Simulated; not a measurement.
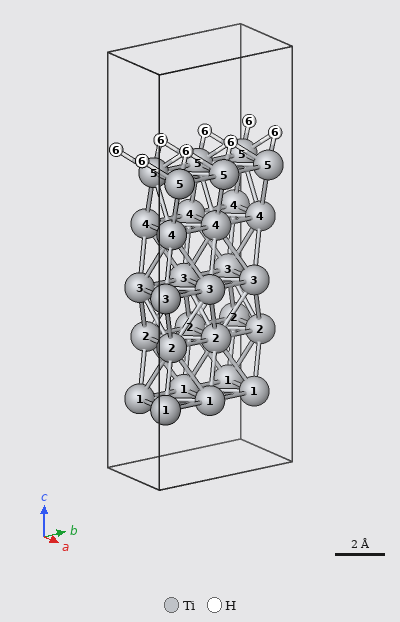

**Figure 1.** The input geometry (ball-and-stick view of the 2 × 3 repeat of the cell, with the vacuum cut short, seen slightly off an axis; atoms are numbered from 1 in the order of the input). An atom can appear more than once, as a periodic image. Near neighbours in the periodic cell (some may lie outside the picture): Ti has 9 Ti at 2.88 to 2.94 Å; Ti has 12 Ti at 2.88 to 2.94 Å; Ti has 11 Ti at 2.61 to 2.94 Å; Ti has 3 H at 1.91 to 2.17 Å and 8 Ti at 2.61 to 2.94 Å; H has 3 Ti at 1.91 to 2.17 Å.

# Run report: Ti₅H, single-point calculation

- system: Ti₅H (slab, 6 atoms in the cell)
- method: DFT, PBE, plane waves, PAW, PAW set soft_1, no spin polarisation

The structure derives from an entry of the Crystallography Open Database. Figures and captions count atoms from 1; the log counts them from 0 in places.

## Input file
```yaml
crystal:
  lattice:
    - [2.9381632086, 0.0, 0.0]
    - [-1.4690816043, 2.5445239791, 0.0]
    - [0.0, 0.0, 24.711706814]
  atoms:
    - { symbol: Ti, position: [0.6666666667, 0.3333333333, 0.1618666015] }
    - { symbol: Ti, position: [0.3333333333, 0.6666666667, 0.2559609806] }
    - { symbol: Ti, position: [0.6666666667, 0.3333333333, 0.3506708119] }
    - { symbol: Ti, position: [0.3333333333, 0.6666666667, 0.4475655916] }
    - { symbol: Ti, position: [0.7084243338, 0.625295904, 0.5419609137] }
    - { symbol: H, position: [1.3333333333, 1.0, 0.5839362652] }
kpoints:
  mp_grid: { grid: [7, 7, 1], shift: [0.5, 0.5, 0.0] }
hamiltonian:
  xc: pbe
  pseudopotentials: { kind: paw, paw: { folder: soft_1 } }
scf:
  occupations: { method: gaussian, width: 0.1 }
  convergence: { dr2_threshold: 1.0e-11 }
output:
  forces: true
  eigenvalues: true
efield:
  axis: 3
  dipole_correction: true
  ramp_width: 0.04
```

Run on 1 thread of Arm Neoverse V1, 24 GiB of memory available, shared host.

Run as:
```bash
dft run input.yaml --threads 1 --pin off --max-ram 3072MiB --backend cpu --events-out ev --progress --plain --runs-dir out
```

## What the program printed
```
Engine: dft, aarch64-unknown-linux-gnu
Pseudopotentials: kind: paw
Pseudopotential: Ti, paw, valence charge 12, recommended cutoff 420 eV (normal), [file]
Pseudopotential: H, paw, valence charge 1, recommended cutoff 420 eV (normal), [file]
Functional definition: PBE
  parameter kappa = 0.804
  parameter beta = 0.06672455060314922
  exchange = pbe_x(kappa = kappa, mu = beta*pi^2/3)
  correlation = pbe_c(beta = beta)
Crystal: 6 atoms, lattice volume = 184.750 Å³
Basis set: ecut = 420 eV, 3563 PW (Γ), exchange–correlation on 40×40×360 points (8 copies of the dense FFT grid, shifted against one another)
Bands: 37, of which v1, the nominal top of the filled ones, is band 31 counted from 1 (30 counted from 0)
Symmetry: 1 space group operations
Space group: P1 (ITA 1), of the structure as read, at distance tolerance 5.7e-5 Å
k-points: 25 of 49 (time reversal used)
Non-local potential: Ti, projectors of the file, l = 0: 3, l = 1: 2, l = 2: 3, l = 3: 1
Non-local potential: H, projectors of the file, l = 0: 2, l = 1: 1
PAW form: soft (Blöchl's): semilocal exchange-correlation on the pseudo side does not see the compensation charge
PAW one-centre angular grid: Ti, 590 points (default); XC on 64 Gauss nodes
PAW one-centre angular grid: H, 110 points (default); XC on 64 Gauss nodes
Initial density: superposition of atomic densities (neutral atoms: chi_scale 0, normalization atom)
Initial wavefunctions: pseudopotential atomic-orbital guess
Functional: x = pbe(κ = 0.804, μ = 0.2195149727645171), c = pbe(β = 0.06672455060314922)
SCF iter   1: F=—  HF=-12516.445039 eV  |F-HF|=—  |Δ(HF+E_count)|=         —  Δρ=5.67e-2  dr2=7.34e1  ethr=3.10e-3  p=-0.000 e·Å  D=-1.43e-6 V/Å  ΔV_dip=0.00 eV  dr2_dipole=2.76e1  V_vac-E_F(+/−)=8.25/8.25 eV  ⟨swp⟩=9.1  Hψ=4427  notcnv=0
efield: sawtooth ramp at fractional position 0.8529 (placed from the atoms, in the widest stretch of the axis that holds none; the zero of the levels goes with the place), width 0.0400; the density the first Hamiltonian is built on has a dipole p = -0.000 e·Å; the dipole correction subtracts the counter field D = -1.43e-6 V/Å, which shifts the + side's vacuum level by +0.00 eV against the − side's; the planar-averaged density in the ramp window peaks in size at 3.2e-6 e/Å³
preconditioner: auto → LDOS  [metal: Δε(μ)=0.023 eV  Ē_g=2.911 eV  σ=0.100 eV  W_gap=0.13  n_scr=16 (ndim 8)  ℏωp=12.5 eV  f_vac=0.437  D(μ)=5.98/eV (n_scr^D=18)  β→1.0]
SCF iter   2: F=—  HF=-12532.865874 eV  |F-HF|=—  |Δ(HF+E_count)|=    1.64e1  Δρ=1.77e-1  dr2=1.76e3  ethr=3.10e-3  p=-0.431 e·Å  D=-4.22e-1 V/Å  ΔV_dip=10.44 eV  dr2_dipole=1.47e3  V_vac-E_F(+/−)=6.06/-4.38 eV  ⟨swp⟩=15.7  Hψ=8425  notcnv=0  defer=27  recentre
SCF iter   3: F=—  HF=-12514.776905 eV  |F-HF|=—  |Δ(HF+E_count)|=    1.81e1  Δρ=4.34e-2  dr2=5.84e1  ethr=3.10e-3  p=-0.021 e·Å  D=-2.07e-2 V/Å  ΔV_dip=0.51 eV  dr2_dipole=2.76e1  V_vac-E_F(+/−)=7.85/7.37 eV  ⟨swp⟩=13.1  Hψ=6285  notcnv=0  defer=21
SCF iter   4: F=—  HF=-12513.841073 eV  |F-HF|=—  |Δ(HF+E_count)|=   9.36e-1  Δρ=1.48e-2  dr2=7.30e0  ethr=3.10e-3  p=0.264 e·Å  D=2.59e-1 V/Å  ΔV_dip=-6.39 eV  dr2_dipole=4.01e0  V_vac-E_F(+/−)=6.52/12.85 eV  ⟨swp⟩=7.3  Hψ=2244  notcnv=0  defer=27
SCF iter   5: F=—  HF=-12513.474960 eV  |F-HF|=—  |Δ(HF+E_count)|=   3.66e-1  Δρ=1.43e-2  dr2=6.62e0  ethr=3.10e-3  p=0.215 e·Å  D=2.10e-1 V/Å  ΔV_dip=-5.20 eV  dr2_dipole=2.42e0  V_vac-E_F(+/−)=5.75/10.89 eV  ⟨swp⟩=3.8  Hψ=1599  notcnv=0  defer=15
SCF iter   6: F=—  HF=-12513.229574 eV  |F-HF|=—  |Δ(HF+E_count)|=   2.45e-1  Δρ=8.69e-3  dr2=6.08e-1  ethr=3.10e-3  p=0.035 e·Å  D=3.40e-2 V/Å  ΔV_dip=-0.84 eV  dr2_dipole=1.42e-1  V_vac-E_F(+/−)=5.65/6.49 eV  ⟨swp⟩=2.7  Hψ=1178  notcnv=0  defer=14
SCF iter   7: F=—  HF=-12515.335290 eV  |F-HF|=—  |Δ(HF+E_count)|=    2.11e0  Δρ=2.89e-2  dr2=4.54e1  ethr=9.97e-4  p=-0.418 e·Å  D=-4.10e-1 V/Å  ΔV_dip=10.12 eV  dr2_dipole=1.89e1  V_vac-E_F(+/−)=4.92/-5.08 eV  ⟨swp⟩=9.0  Hψ=3170  notcnv=0  defer=21  recentre
SCF iter   8: F=—  HF=-12513.340230 eV  |F-HF|=—  |Δ(HF+E_count)|=    2.00e0  Δρ=7.09e-3  dr2=4.40e-1  ethr=9.97e-4  p=0.171 e·Å  D=1.68e-1 V/Å  ΔV_dip=-4.14 eV  dr2_dipole=3.26e-3  V_vac-E_F(+/−)=5.41/9.51 eV  ⟨swp⟩=8.3  Hψ=2867  notcnv=0  defer=18
SCF iter   9: F=—  HF=-12513.419476 eV  |F-HF|=—  |Δ(HF+E_count)|=   7.92e-2  Δρ=3.43e-3  dr2=3.74e-1  ethr=7.21e-4  p=0.239 e·Å  D=2.34e-1 V/Å  ΔV_dip=-5.79 eV  dr2_dipole=4.33e-1  V_vac-E_F(+/−)=5.27/10.96 eV  ⟨swp⟩=2.1  Hψ=1167  notcnv=0  defer=13
SCF iter  10: F=—  HF=-12513.403843 eV  |F-HF|=—  |Δ(HF+E_count)|=   1.56e-2  Δρ=2.10e-3  dr2=4.74e-1  ethr=6.14e-4  p=0.241 e·Å  D=2.36e-1 V/Å  ΔV_dip=-5.84 eV  dr2_dipole=6.08e-1  V_vac-E_F(+/−)=5.10/10.83 eV  ⟨swp⟩=1.4  Hψ=951  notcnv=0  defer=12
SCF iter  11: F=—  HF=-12513.302483 eV  |F-HF|=—  |Δ(HF+E_count)|=   1.01e-1  Δρ=1.48e-3  dr2=2.37e-1  ethr=6.14e-4  p=0.170 e·Å  D=1.67e-1 V/Å  ΔV_dip=-4.12 eV  dr2_dipole=2.92e-1  V_vac-E_F(+/−)=5.01/9.03 eV  ⟨swp⟩=1.5  Hψ=969  notcnv=0  defer=12
SCF iter  12: F=—  HF=-12513.245836 eV  |F-HF|=—  |Δ(HF+E_count)|=   5.66e-2  Δρ=1.09e-3  dr2=6.81e-2  ethr=3.89e-4  p=0.108 e·Å  D=1.06e-1 V/Å  ΔV_dip=-2.62 eV  dr2_dipole=7.43e-2  V_vac-E_F(+/−)=4.95/7.50 eV  ⟨swp⟩=1.7  Hψ=1044  notcnv=0  defer=12
SCF iter  13: F=—  HF=-12513.245405 eV  |F-HF|=—  |Δ(HF+E_count)|=   4.31e-4  Δρ=1.06e-3  dr2=7.33e-2  ethr=1.12e-4  p=0.107 e·Å  D=1.05e-1 V/Å  ΔV_dip=-2.60 eV  dr2_dipole=8.35e-2  V_vac-E_F(+/−)=4.95/7.48 eV  ⟨swp⟩=1.7  Hψ=1011  notcnv=0  defer=12
SCF iter  14: F=—  HF=-12513.236047 eV  |F-HF|=—  |Δ(HF+E_count)|=   9.36e-3  Δρ=1.19e-3  dr2=6.73e-2  ethr=1.12e-4  p=0.096 e·Å  D=9.38e-2 V/Å  ΔV_dip=-2.32 eV  dr2_dipole=7.72e-2  V_vac-E_F(+/−)=4.86/7.12 eV  ⟨swp⟩=1.4  Hψ=948  notcnv=0  defer=12
SCF iter  15: F=—  HF=-12513.216043 eV  |F-HF|=—  |Δ(HF+E_count)|=   2.00e-2  Δρ=8.54e-4  dr2=2.66e-2  ethr=1.10e-4  p=0.049 e·Å  D=4.79e-2 V/Å  ΔV_dip=-1.18 eV  dr2_dipole=2.94e-2  V_vac-E_F(+/−)=4.80/5.95 eV  ⟨swp⟩=1.8  Hψ=999  notcnv=0  defer=12
SCF iter  16: F=—  HF=-12513.212379 eV  |F-HF|=—  |Δ(HF+E_count)|=   3.66e-3  Δρ=6.91e-4  dr2=2.06e-3  ethr=4.36e-5  p=-0.013 e·Å  D=-1.28e-2 V/Å  ΔV_dip=0.32 eV  dr2_dipole=3.89e-5  V_vac-E_F(+/−)=4.73/4.41 eV  ⟨swp⟩=2.4  Hψ=1072  notcnv=0  defer=12
SCF iter  17: F=—  HF=-12513.212847 eV  |F-HF|=—  |Δ(HF+E_count)|=   4.68e-4  Δρ=3.72e-4  dr2=2.37e-3  ethr=3.37e-6  p=-0.010 e·Å  D=-9.51e-3 V/Å  ΔV_dip=0.24 eV  dr2_dipole=1.33e-3  V_vac-E_F(+/−)=4.72/4.48 eV  ⟨swp⟩=2.4  Hψ=1194  notcnv=0  defer=12
SCF iter  18: F=—  HF=-12513.213091 eV  |F-HF|=—  |Δ(HF+E_count)|=   2.44e-4  Δρ=2.43e-4  dr2=6.25e-4  ethr=3.37e-6  p=-0.013 e·Å  D=-1.25e-2 V/Å  ΔV_dip=0.31 eV  dr2_dipole=7.74e-5  V_vac-E_F(+/−)=4.71/4.40 eV  ⟨swp⟩=1.6  Hψ=962  notcnv=0  defer=12
SCF iter  19: F=—  HF=-12513.213099 eV  |F-HF|=—  |Δ(HF+E_count)|=   8.45e-6  Δρ=7.42e-5  dr2=4.67e-5  ethr=1.03e-6  p=-0.010 e·Å  D=-9.39e-3 V/Å  ΔV_dip=0.23 eV  dr2_dipole=2.25e-5  V_vac-E_F(+/−)=4.69/4.46 eV  ⟨swp⟩=2.1  Hψ=1109  notcnv=0  defer=12
SCF iter  20: F=—  HF=-12513.213077 eV  |F-HF|=—  |Δ(HF+E_count)|=   2.17e-5  Δρ=2.90e-5  dr2=1.02e-5  ethr=7.66e-8  p=-0.010 e·Å  D=-9.34e-3 V/Å  ΔV_dip=0.23 eV  dr2_dipole=2.27e-6  V_vac-E_F(+/−)=4.70/4.46 eV  ⟨swp⟩=2.1  Hψ=1184  notcnv=0  defer=12
SCF iter  21: F=—  HF=-12513.213085 eV  |F-HF|=—  |Δ(HF+E_count)|=   7.33e-6  Δρ=1.22e-5  dr2=2.20e-6  ethr=1.67e-8  p=-0.010 e·Å  D=-9.32e-3 V/Å  ΔV_dip=0.23 eV  dr2_dipole=5.79e-7  V_vac-E_F(+/−)=4.70/4.47 eV  ⟨swp⟩=1.9  Hψ=1034  notcnv=0  defer=12
SCF iter  22: F=—  HF=-12513.213131 eV  |F-HF|=—  |Δ(HF+E_count)|=   4.62e-5  Δρ=3.72e-6  dr2=1.45e-7  ethr=3.61e-9  p=-0.009 e·Å  D=-9.30e-3 V/Å  ΔV_dip=0.23 eV  dr2_dipole=5.00e-8  V_vac-E_F(+/−)=4.70/4.47 eV  ⟨swp⟩=2.0  Hψ=1092  notcnv=0  defer=12
SCF iter  23: F=—  HF=-12513.213131 eV  |F-HF|=—  |Δ(HF+E_count)|=   4.56e-8  Δρ=1.36e-6  dr2=8.17e-9  ethr=2.38e-10  p=-0.009 e·Å  D=-9.28e-3 V/Å  ΔV_dip=0.23 eV  dr2_dipole=4.13e-9  V_vac-E_F(+/−)=4.70/4.47 eV  ⟨swp⟩=2.9  Hψ=1232  notcnv=0  defer=12
SCF iter  24: F=—  HF=-12513.213131 eV  |F-HF|=—  |Δ(HF+E_count)|=   5.56e-9  Δρ=6.26e-7  dr2=1.52e-9  ethr=1.34e-11  p=-0.009 e·Å  D=-9.29e-3 V/Å  ΔV_dip=0.23 eV  dr2_dipole=5.69e-10  V_vac-E_F(+/−)=4.70/4.47 eV  ⟨swp⟩=2.9  Hψ=1309  notcnv=0  defer=12
SCF iter  25: F=—  HF=-12513.213131 eV  |F-HF|=—  |Δ(HF+E_count)|=   1.17e-9  Δρ=2.67e-7  dr2=3.44e-10  ethr=2.49e-12  p=-0.009 e·Å  D=-9.29e-3 V/Å  ΔV_dip=0.23 eV  dr2_dipole=1.20e-10  V_vac-E_F(+/−)=4.70/4.47 eV  ⟨swp⟩=2.3  Hψ=1172  notcnv=0  defer=12
SCF iter  26: F=—  HF=-12513.213131 eV  |F-HF|=—  |Δ(HF+E_count)|=  6.04e-10  Δρ=8.50e-8  dr2=2.86e-11  ethr=1.00e-12  p=-0.009 e·Å  D=-9.29e-3 V/Å  ΔV_dip=0.23 eV  dr2_dipole=1.89e-11  V_vac-E_F(+/−)=4.70/4.47 eV  ⟨swp⟩=1.8  Hψ=1015  notcnv=0  defer=12
SCF iter  27: F=-12513.213131 eV  HF=-12513.213131 eV  |F-HF|=2.91e-11  |Δ(HF+E_count)|=  9.64e-10  Δρ=2.56e-8  dr2=2.06e-12  ethr=1.00e-12  p=-0.009 e·Å  D=-9.29e-3 V/Å  ΔV_dip=0.23 eV  dr2_dipole=4.93e-15  V_vac-E_F(+/−)=4.70/4.47 eV  ⟨swp⟩=22.2  Hψ=7243  notcnv=0
SCF 1 converged in 27 iterations: F = -12513.213131 eV  dr2 = 2.06e-12
  greatest PAW one-centre occupation: 0.999 electrons in one spin orbital (limit 2), on the Ti atom at site 2 (counted from 0), in its partial waves of l = 0
```

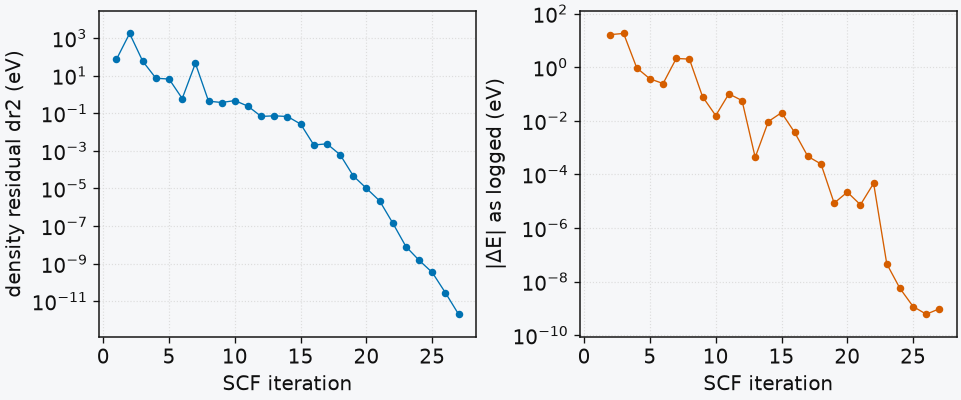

**Figure 2.** Convergence of the self-consistent field: density residual dr2 and size of the energy change against the SCF iteration. The residual falls unevenly and jumps up by a factor of two or more 2 times on the way down.

```
SCF converged after 27 iterations
Free energy (F): -12513.213131 eV
Harris-Foulkes:  -12513.213131 eV  (|F-HF|=2.91e-11)
Internal energy: -12513.163881 eV  (E = F + TS)
E sigma→0 (E₀):  -12513.188506 eV
Entropy (-TS):   -0.049250 eV (-8.208 meV/atom)
Fermi energy:    3.985031 eV
Dipole field:    D = -0.009286 V/Å  (p = -0.009481 e·Å, saw-weighted, corrected)
Work function:   Φ+ = 4.6958 eV   Φ− = 4.4663 eV
Levels:          The Fermi level and band energies are counted from a zero that moves with the ramp; work functions are not
--- Per-component energies (eV) ---
  E_band       = -1348.367689
  E_kinetic    = 1415.465042
  E_local      = -55226.209308  (includes V_loc(G=0)·N_el)
  E_nonlocal   = 303.331405
  E_hartree    = 26882.294732
  E_xc         = -587.427203
  E_vxc        = -735.683405  (∫ρ·V_xc dr)
  E_paw        = -5211.157523  (= ΣΔE_a)
  E_vpaw       = -869.614582  (= ΣTr[D̂ρ^β])
  E_aug_tail   = -0.001374  (compensation charges beyond the density's cutoff)
  E_efield     = 0.000044  (sawtooth field / dipole correction)
  E_vefield    = -0.244708  (∫n·V_field dr)
  E_ewald      = 19910.540303
  E_smearing   = -0.049250  (= −TS)
  E_closure    = 0.000000  (closes the sum)
  Σ components = -12513.213131   (vs F -12513.213131, Δ=0.00e0)
--- Forces (eV/Å), atoms counted from 1 ---
  atom   1  Ti    -0.00424363    -0.01058432     0.53462170
  atom   2  Ti     0.02194097     0.00909507    -0.54488773
  atom   3  Ti    -0.01915948     0.04463336     0.23310208
  atom   4  Ti    -0.39218040     0.15011659    -0.22584836
  atom   5  Ti    -0.01147571     0.01133939     0.00073561
  atom   6  H      0.40511827    -0.20460009     0.00227699
  max |Σ_I F_I| component: 2.87e-7 eV/Å
--- Band table (eV; the first three rows and the last of 25) ---
  k-point 0: bands = ["-52.9218", "-52.7481", "-52.7305", "-52.6712", "-52.5319", "-29.3587", "-29.2545", "-29.1111", "-28.9699", "-28.9177", "-28.8572", "-28.7908", "-28.7783", "-28.7551", "-28.7513", "-28.7332", "-28.6946", "-28.6363", "-28.6229", "-28.5329", "-2.1568", "-1.3146", "-0.4016", "0.6901", "1.5108", "2.8481", "3.7132", "3.8889", "4.0327", "4.2119", "4.3359", "4.5422", "4.6462", "4.8397", "4.9659", "4.9953", "5.0160"]
  k-point 1: bands = ["-52.8929", "-52.7192", "-52.6976", "-52.6505", "-52.5069", "-29.3090", "-29.2170", "-29.1663", "-29.0882", "-28.9788", "-28.9731", "-28.9661", "-28.8977", "-28.8327", "-28.7985", "-28.7926", "-28.7601", "-28.7317", "-28.6407", "-28.5691", "-1.2049", "-0.1366", "0.5936", "1.4651", "2.2206", "2.6626", "3.1725", "3.3772", "3.6473", "3.7896", "3.8958", "4.3016", "4.4593", "4.6854", "4.8793", "5.1711", "5.3324"]
  k-point 2: bands = ["-52.8638", "-52.6903", "-52.6616", "-52.6324", "-52.4818", "-29.3332", "-29.2859", "-29.1903", "-29.1571", "-29.1364", "-29.1012", "-29.0171", "-28.9965", "-28.9095", "-28.8526", "-28.8396", "-28.8086", "-28.7730", "-28.6572", "-28.6004", "-0.3390", "1.2732", "1.5372", "1.8610", "2.1579", "2.4314", "2.7969", "3.0400", "3.2246", "3.4975", "4.1000", "4.4960", "4.6958", "4.8295", "4.8667", "5.0908", "5.5664"]
  k-point 24: bands = ["-52.8565", "-52.6787", "-52.6515", "-52.6291", "-52.4804", "-29.3838", "-29.3103", "-29.2545", "-29.1966", "-29.1625", "-29.1150", "-29.0138", "-28.9483", "-28.9056", "-28.8506", "-28.8364", "-28.8161", "-28.7705", "-28.6684", "-28.6513", "-0.2388", "1.5715", "1.6203", "1.9277", "1.9781", "2.5758", "2.7201", "3.0842", "3.2699", "3.6374", "4.1926", "4.3294", "4.8086", "5.0316", "5.2282", "5.4250", "5.5279"]
```

## Summary

```csv
quantity,value
outcome,converged
electrons treated,61
free energy,−12513.2131 eV
Fermi energy,3.985 eV
gap on the k-point mesh,none (metallic)
largest force (length of the vector),0.545 eV/Å
wall time,51 s
peak memory,0.4 GiB
```

## Notes

Settings chosen away from the usual ones: kpoints.mp_grid.grid set to [7, 7, 1] (from [9, 9, 1]); scf.convergence.dr2_threshold set to 1e-11; kpoints.mp_grid.shift set to [0.5, 0.5, 0.0]; basis.ecutwfc removed. These settings are looser than, or depart from, a standard set-up, so the numbers are not reference values for this system.
